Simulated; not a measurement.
Run report: BiTeBr, single-point calculation

- system: BiTeBr (P3m1, 3 atoms in the cell)
- method: DFT PBE, spin-orbit coupling, plane waves, PAW

The structure derives from a Materials Project entry. Figures and captions count atoms from 1; the log counts them from 0 in places.

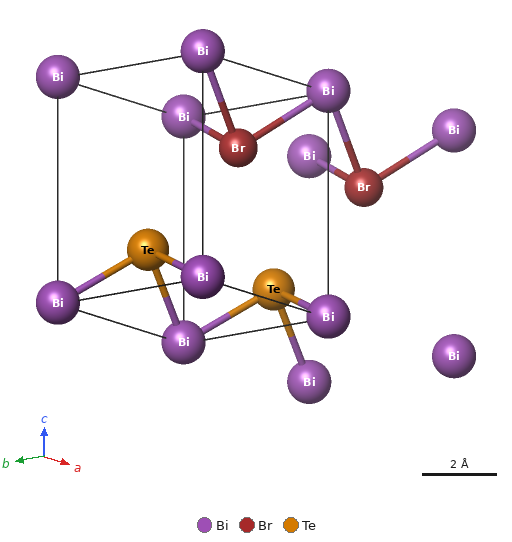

**Figure 1.** The structure (ball-and-stick view of the cell of the calculation, repeated 2 × 1 × 1, seen at an oblique angle). An atom can appear more than once, as a periodic image. Near neighbours in the periodic cell (some may lie outside the picture): Bi has 3 Br at 3.11 Å and 3 Te at 3.03 Å; Br has 3 Bi at 3.11 Å; Te has 3 Bi at 3.03 Å.

**Key numbers**

```tsv
quantity	value
outcome	converged
space group (tolerance 0.01 Å)	P3m1 (156)
electrons treated	38
free energy	−22205.9497 eV
Fermi energy	5.983 eV
gap on the k-point mesh	0.58 eV
net moment of the cell	0.00 μB
integrated absolute moment	0.00 μB
pressure	1.30 GPa
largest force (length of the vector)	0.209 eV/Å
hardware	4 threads of Arm Neoverse V1, 24 GiB of memory available, shared host
wall time	30 s (CPU time 1.9 min)
peak memory	0.95 GiB
```

**Input**
```yaml
crystal:
  lattice:
    - [4.3096245217, 0.0, 0.0]
    - [-2.1548122608, 3.7322443165, 0.0]
    - [0.0, 0.0, 6.8077722265]
  atoms:
    - { symbol: Bi, position: [0.0, 0.0, 0.00614795] }
    - { symbol: Br, position: [0.6666666667, 0.3333333333, 0.73292006] }
    - { symbol: Te, position: [0.3333333333, 0.6666666667, 0.26093199] }
basis:
  ecutwfc: 420
  ecutrho_ratio: 4
kpoints:
  mp_grid: { grid: [8, 8, 4] }
hamiltonian:
  xc: pbe
scf:
  occupations: { method: gaussian, width: 0.05 }
output:
  forces: true
  stress: true
  eigenvalues: true
  populations: true
  eigenstates:
    kpoints:
      - [0.0, 0.083333333, -0.5]
      - [0.008230777, 0.079217945, -0.5]
      - [-0.008230777, 0.087448722, -0.5]
      - [0.0, 0.090461395, -0.5]
      - [0.0, 0.076205272, -0.5]
      - [0.0, 0.083333333, -0.486998113]
      - [0.0, 0.083333333, -0.513001887]
      - [0.005820038, 0.085463615, -0.5]
      - [-0.005820038, 0.081203052, -0.5]
      - [0.005820038, 0.080423314, -0.490806277]
      - [-0.005820038, 0.086243352, -0.509193723]
      - [0.0, 0.088373634, -0.490806277]
      - [0.0, 0.078293033, -0.509193723]
      - [0.004752041, 0.085072701, -0.492493357]
      - [-0.004752041, 0.081593966, -0.507506643]
      - [0.0, 0.0, -0.5]
      - [0.008230777, -0.004115388, -0.5]
      - [-0.008230777, 0.004115388, -0.5]
      - [0.0, 0.007128062, -0.5]
      - [0.0, -0.007128062, -0.5]
      - [0.0, 0.0, -0.486998113]
      - [0.0, 0.0, -0.513001887]
      - [0.005820038, 0.002130282, -0.5]
      - [-0.005820038, -0.002130282, -0.5]
      - [0.005820038, -0.002910019, -0.490806277]
      - [-0.005820038, 0.002910019, -0.509193723]
      - [0.0, 0.005040301, -0.490806277]
      - [0.0, -0.005040301, -0.509193723]
      - [0.004752041, 0.001739368, -0.492493357]
      - [-0.004752041, -0.001739368, -0.507506643]
    de_dk: true
    e_range: [-0.8375739142298, 0.8909369081904]
magnetization:
  noncollinear: true
  spin_orbit: true
```

Launched with:
```bash
dft run input.yaml --threads 4 --pin off --max-ram 9216MiB --backend cpu --events-out ev --progress --plain --runs-dir out
```

**The program's output**
```
Engine: dft, aarch64-unknown-linux-gnu
Pseudopotentials: kind: paw_fr
Pseudopotential: Bi, paw_fr, valence charge 15, recommended cutoff 420 eV (normal), Bi.paw#standard-fr
Pseudopotential: Br, paw_fr, valence charge 7, recommended cutoff 420 eV (normal), Br.paw#standard-fr
Pseudopotential: Te, paw_fr, valence charge 16, recommended cutoff 420 eV (normal), Te.paw#standard-fr
Functional definition: PBE
  parameter kappa = 0.804
  parameter beta = 0.06672455060314922
  exchange = pbe_x(kappa = kappa, mu = beta*pi^2/3)
  correlation = pbe_c(beta = beta)
non-collinear run that drives no moment, with spin-orbit: no starting moment large enough to seed its density (crystal.atoms[].spin), no starting occupations that ask for one, no magnetisation constraint and no magnetic field, so the semilocal B_xc is pinned to zero
Crystal: 3 atoms, lattice volume = 109.500 Å³
Basis set: ecut = 420 eV, 2153 PW (Γ), exchange–correlation on 60×60×96 points (8 copies of the dense FFT grid, shifted against one another)
Bands: 46, of which v1, the nominal top of the filled ones, is band 38 counted from 1 (37 counted from 0)
Symmetry: 6 space group operations + 6 with time reversal
Magnetic group: BNS 156.50 (UNI 1280), of the structure as read, at distance tolerance 4.8e-5 Å
k-points: 35 of 256 (time reversal used)
Projection manifold: j_resolved (fully-relativistic pseudo-atomic orbitals)
Non-local potential: Bi, projectors of the file, l = 0: 2, l = 1: 4, l = 2: 4, l = 3: 4
Non-local potential: Br, projectors of the file, l = 0: 2, l = 1: 4, l = 2: 4
Non-local potential: Te, projectors of the file, l = 0: 2, l = 1: 4, l = 2: 4, l = 3: 4
PAW form: soft (Blöchl's): semilocal exchange-correlation on the pseudo side does not see the compensation charge
PAW one-centre angular grid: Bi, 590 points (default); XC on 96 Gauss nodes
PAW one-centre angular grid: Br, 110 points (default); XC on 64 Gauss nodes
PAW one-centre angular grid: Te, 590 points (default); XC on 64 Gauss nodes
Initial density: superposition of atomic densities (chi_scale 0.1, normalization cell, long waves kept (reshape's long-wave potential 0.20 eV rms))
Initial wavefunctions: pseudopotential atomic-orbital guess
Functional: x = pbe(κ = 0.804, μ = 0.2195149727645171), c = pbe(β = 0.06672455060314922)
SCF iter   1: F=—  HF=-22206.884840 eV  |F-HF|=—  |Δ(HF+E_count)|=         —  Δρ=3.30e-2  dr2=5.28e0  dr2_m=0.00e0 (ungated)  ethr=3.10e-3  |M|=0.00e0 ∫|m|=0.00e0 μB  |m|>n=0.0e0 m-floor=0.0e0 τ_xc=0.0e0  β_m=0.30  ⟨swp⟩=12.7  Hψ=9394  notcnv=0
preconditioner: auto → Resta (q_TF=auto, 2.287 Å⁻¹)  ε∞=4.1  [insulator: Δε(μ)=0.550 eV  Ē_g=8.515 eV  σ=0.050 eV  W_gap=1.00  n_scr=22 (ndim 8)  ℏωp=15.1 eV  f_vac=0.053  D(μ)=0.00/eV (n_scr^D=0)  ε∞_Penn≈4.1]
spin=Noncollinear: Resta preconditioning applied to the charge; magnetization (m_x, m_y, m_z) channels mix plain (no charge-response kernel on spin).
SCF iter   2: F=—  HF=-22206.109759 eV  |F-HF|=—  |Δ(HF+E_count)|=   7.75e-1  Δρ=1.41e-2  dr2=8.35e-1  dr2_m=0.00e0 (ungated)  ethr=3.10e-3  |M|=0.00e0 ∫|m|=0.00e0 μB  |m|>n=0.0e0 m-floor=0.0e0 τ_xc=0.0e0  β_m=0.39  ⟨swp⟩=3.1  Hψ=2481  notcnv=0  defer=72
SCF iter   3: F=—  HF=-22205.961208 eV  |F-HF|=—  |Δ(HF+E_count)|=   1.49e-1  Δρ=6.61e-3  dr2=9.12e-2  dr2_m=0.00e0 (ungated)  ethr=2.20e-3  |M|=0.00e0 ∫|m|=0.00e0 μB  |m|>n=0.0e0 m-floor=0.0e0 τ_xc=0.0e0  β_m=0.63  ⟨swp⟩=2.9  Hψ=1868  notcnv=0  defer=72
SCF iter   4: F=—  HF=-22205.950363 eV  |F-HF|=—  |Δ(HF+E_count)|=   1.08e-2  Δρ=2.31e-3  dr2=1.16e-2  dr2_m=0.00e0 (ungated)  ethr=2.40e-4  |M|=0.00e0 ∫|m|=0.00e0 μB  |m|>n=0.0e0 m-floor=0.0e0 τ_xc=0.0e0  β_m=0.62  ⟨swp⟩=3.1  Hψ=2576  notcnv=0  defer=72
SCF iter   5: F=—  HF=-22205.949409 eV  |F-HF|=—  |Δ(HF+E_count)|=   9.55e-4  Δρ=1.04e-3  dr2=2.54e-3  dr2_m=0.00e0 (ungated)  ethr=3.04e-5  |M|=0.00e0 ∫|m|=0.00e0 μB  |m|>n=0.0e0 m-floor=0.0e0 τ_xc=0.0e0  β_m=0.81  ⟨swp⟩=2.1  Hψ=2115  notcnv=0  defer=72
SCF iter   6: F=—  HF=-22205.949617 eV  |F-HF|=—  |Δ(HF+E_count)|=   2.09e-4  Δρ=1.98e-4  dr2=6.38e-5  dr2_m=0.00e0 (ungated)  ethr=6.69e-6  |M|=0.00e0 ∫|m|=0.00e0 μB  |m|>n=0.0e0 m-floor=0.0e0 τ_xc=0.0e0  β_m=0.90  ⟨swp⟩=2.0  Hψ=2094  notcnv=0  defer=72
SCF iter   7: F=—  HF=-22205.949741 eV  |F-HF|=—  |Δ(HF+E_count)|=   1.23e-4  Δρ=6.43e-5  dr2=9.46e-6  dr2_m=0.00e0 (ungated)  ethr=1.68e-7  |M|=0.00e0 ∫|m|=0.00e0 μB  |m|>n=0.0e0 m-floor=0.0e0 τ_xc=0.0e0  β_m=0.92  ⟨swp⟩=2.0  Hψ=2234  notcnv=0  defer=72
SCF iter   8: F=—  HF=-22205.949749 eV  |F-HF|=—  |Δ(HF+E_count)|=   7.68e-6  Δρ=2.40e-5  dr2=1.46e-6  dr2_m=0.00e0 (ungated)  ethr=2.49e-8  |M|=0.00e0 ∫|m|=0.00e0 μB  |m|>n=0.0e0 m-floor=0.0e0 τ_xc=0.0e0  β_m=0.96  ⟨swp⟩=2.0  Hψ=2856  notcnv=0  defer=72
SCF iter   9: F=—  HF=-22205.949683 eV  |F-HF|=—  |Δ(HF+E_count)|=   6.58e-5  Δρ=7.55e-6  dr2=1.89e-7  dr2_m=0.00e0 (ungated)  ethr=3.84e-9  |M|=0.00e0 ∫|m|=0.00e0 μB  |m|>n=0.0e0 m-floor=0.0e0 τ_xc=0.0e0  β_m=0.98  ⟨swp⟩=2.3  Hψ=2320  notcnv=0  defer=72
SCF iter  10: F=—  HF=-22205.949683 eV  |F-HF|=—  |Δ(HF+E_count)|=   4.49e-8  Δρ=1.79e-6  dr2=3.86e-9  dr2_m=0.00e0 (ungated)  ethr=4.98e-10  |M|=0.00e0 ∫|m|=0.00e0 μB  |m|>n=0.0e0 m-floor=0.0e0 τ_xc=0.0e0  β_m=0.95  ⟨swp⟩=2.3  Hψ=2282  notcnv=0  defer=72
SCF iter  11: F=—  HF=-22205.949683 eV  |F-HF|=—  |Δ(HF+E_count)|=   2.07e-9  Δρ=5.15e-7  dr2=3.90e-10  dr2_m=0.00e0 (ungated)  ethr=1.02e-11  |M|=0.00e0 ∫|m|=0.00e0 μB  |m|>n=0.0e0 m-floor=0.0e0 τ_xc=0.0e0  β_m=0.97  ⟨swp⟩=2.6  Hψ=2897  notcnv=0  defer=72
SCF iter  12: F=—  HF=-22205.949683 eV  |F-HF|=—  |Δ(HF+E_count)|=  6.04e-10  Δρ=1.42e-7  dr2=3.78e-11  dr2_m=0.00e0 (ungated)  ethr=1.03e-12  |M|=0.00e0 ∫|m|=0.00e0 μB  |m|>n=0.0e0 m-floor=0.0e0 τ_xc=0.0e0  β_m=0.99  ⟨swp⟩=2.3  Hψ=2710  notcnv=0  defer=72
SCF iter  13: F=-22205.949683 eV  HF=-22205.949683 eV  |F-HF|=3.64e-12  |Δ(HF+E_count)|=  6.18e-11  Δρ=4.28e-8  dr2=4.11e-12  dr2_m=0.00e0 (ungated)  ethr=1.00e-12  |M|=0.00e0 ∫|m|=0.00e0 μB  |m|>n=0.0e0 m-floor=0.0e0 τ_xc=0.0e0  ⟨swp⟩=15.4  Hψ=9116  notcnv=0
SCF 1 converged in 13 iterations: F = -22205.949683 eV  dr2 = 4.11e-12
  greatest PAW one-centre occupation: 0.997 electrons in one spin orbital (limit 2), on the Te atom at site 2 (counted from 0), in its partial waves of l = 2
```

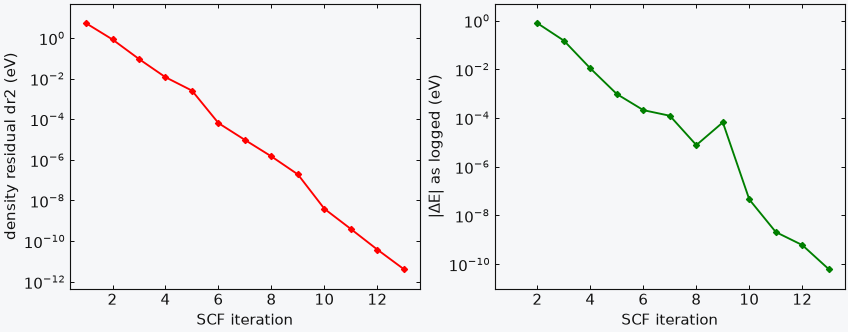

**Figure 2.** Convergence of the self-consistent field: density residual dr2 and size of the energy change against the SCF iteration. The residual falls at every step.

```
NSCF: frozen V_eff on 30 k-points
SCF converged after 13 iterations
Magnetization: |M| = 0.0000 μB,  M = (+0.0000, +0.0000, +0.0000) μB
Absolute magnetization: 0.0000 μB (∫|m|)
  site 0: m = (+0.0000, +0.0000, +0.0000) μB, |m| = 0.0000 μB  (R = 1.25 Å)
  site 1: m = (+0.0000, +0.0000, +0.0000) μB, |m| = 0.0000 μB  (R = 1.28 Å)
  site 2: m = (+0.0000, +0.0000, +0.0000) μB, |m| = 0.0000 μB  (R = 1.25 Å)
Free energy (F): -22205.949683 eV
Harris-Foulkes:  -22205.949683 eV  (|F-HF|=3.64e-12)
Internal energy: -22205.949683 eV  (E = F + TS)
E sigma→0 (E₀):  -22205.949683 eV
Fermi energy:    5.982530 eV
--- Per-component energies (eV) ---
  E_band       = -460.371499
  E_kinetic    = 615.834693
  E_local      = -3802.363055  (includes V_loc(G=0)·N_el)
  E_nonlocal   = 322.741983
  E_hartree    = 1716.827962
  E_xc         = -540.545048
  E_vxc        = -351.968278  (∫ρ·V_xc dr)
  E_paw        = -17617.456740  (= ΣΔE_a)
  E_vpaw       = -678.272195  (= ΣTr[D̂ρ^β])
  E_aug_tail   = -0.000565  (compensation charges beyond the density's cutoff)
  E_ewald      = -2900.988912
  E_smearing   = -0.000000  (= −TS)
  E_closure    = 0.000000  (closes the sum)
  Σ components = -22205.949683   (vs F -22205.949683, Δ=0.00e0)
--- Forces (eV/Å), atoms counted from 1 ---
  atom   1  Bi    -0.00000000    -0.00000000    -0.05587453
  atom   2  Br     0.00000000     0.00000000    -0.15341215
  atom   3  Te     0.00000000     0.00000000     0.20928537
  max |Σ_I F_I| component: 1.31e-6 eV/Å
--- Stress (GPa, compression-positive) ---
        1.310408      -0.000000       0.000000
       -0.000000       1.310408       0.000000
        0.000000       0.000000       1.290791
  P = ⅓ Tr σ = 1.3039 GPa (13.039 kbar)
--- Band table (eV; the first three rows and the last of 35) ---
  k-point 0: bands = ["-31.2206", "-31.2206", "-31.2061", "-31.2061", "-29.7592", "-29.7592", "-29.7471", "-29.7471", "-29.7397", "-29.7397", "-18.3935", "-18.3935", "-18.3860", "-18.3860", "-15.4138", "-15.4138", "-15.4009", "-15.4009", "-15.3987", "-15.3987", "-8.6658", "-8.6658", "-6.1661", "-6.1661", "-2.5902", "-2.5902", "3.3639", "3.3639", "3.8990", "3.8990", "4.1001", "4.1001", "4.2528", "4.2528", "5.2588", "5.2588", "5.3952", "5.3952", "6.5020", "6.5020", "8.0452", "8.0452", "8.6808", "8.6808", "11.9911", "11.9911"]
  k-point 1: bands = ["-31.2206", "-31.2206", "-31.2061", "-31.2061", "-29.7591", "-29.7591", "-29.7471", "-29.7471", "-29.7397", "-29.7397", "-18.3935", "-18.3935", "-18.3859", "-18.3859", "-15.4138", "-15.4138", "-15.4009", "-15.4009", "-15.3987", "-15.3987", "-8.6529", "-8.6529", "-6.2178", "-6.2178", "-2.4932", "-2.4932", "3.1432", "3.1432", "3.8078", "3.8078", "4.0931", "4.0931", "4.4059", "4.4059", "5.4306", "5.4306", "5.4711", "5.4711", "6.3993", "6.3993", "7.9275", "7.9275", "8.5865", "8.5870", "12.0990", "12.0990"]
  k-point 2: bands = ["-31.2206", "-31.2206", "-31.2061", "-31.2061", "-29.7591", "-29.7591", "-29.7471", "-29.7471", "-29.7396", "-29.7396", "-18.3935", "-18.3935", "-18.3859", "-18.3859", "-15.4138", "-15.4138", "-15.4009", "-15.4009", "-15.3986", "-15.3986", "-8.6398", "-8.6398", "-6.2683", "-6.2683", "-2.3952", "-2.3952", "2.9447", "2.9447", "3.7598", "3.7598", "4.0863", "4.0863", "4.5152", "4.5152", "5.4669", "5.4669", "5.6916", "5.6916", "6.2735", "6.2735", "7.8061", "7.8061", "8.4950", "8.4950", "11.9396", "11.9396"]
  k-point 34: bands = ["-31.2201", "-31.2200", "-31.2060", "-31.2060", "-29.7583", "-29.7581", "-29.7473", "-29.7471", "-29.7392", "-29.7392", "-18.3912", "-18.3893", "-18.3873", "-18.3865", "-15.4124", "-15.4114", "-15.4064", "-15.4049", "-15.3933", "-15.3928", "-8.2773", "-8.2719", "-4.6697", "-4.6590", "-4.1370", "-4.1169", "1.4923", "1.7158", "1.9274", "2.1272", "2.3785", "2.5096", "4.2688", "4.4611", "4.6458", "4.7570", "5.0291", "5.1538", "7.4006", "7.9652", "8.3516", "9.1659", "9.3274", "9.3717", "12.2597", "12.2893"]
--- Löwdin populations: 3 sites ---
  site symbol       q [e]
     0     Bi     14.4926
     1     Br      7.3389
     2     Te     16.0680
  spilling = 0.002643 (of n_electrons = 38.000000)
```

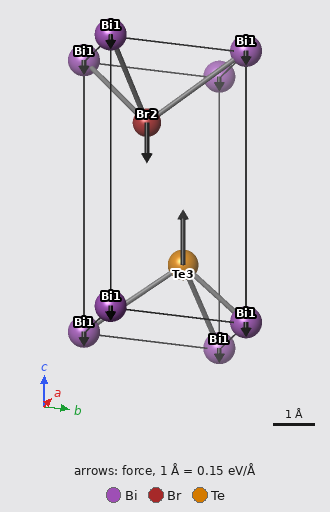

**Figure 3.** Forces on the atoms as black arrows (ball-and-stick view of the cell of the calculation, seen at an oblique angle; atoms are numbered from 1 in the order of the input). The largest act on Te3 (0.21 eV/Å); Br2 (0.15 eV/Å). The geometry is not a stationary point of this energy.
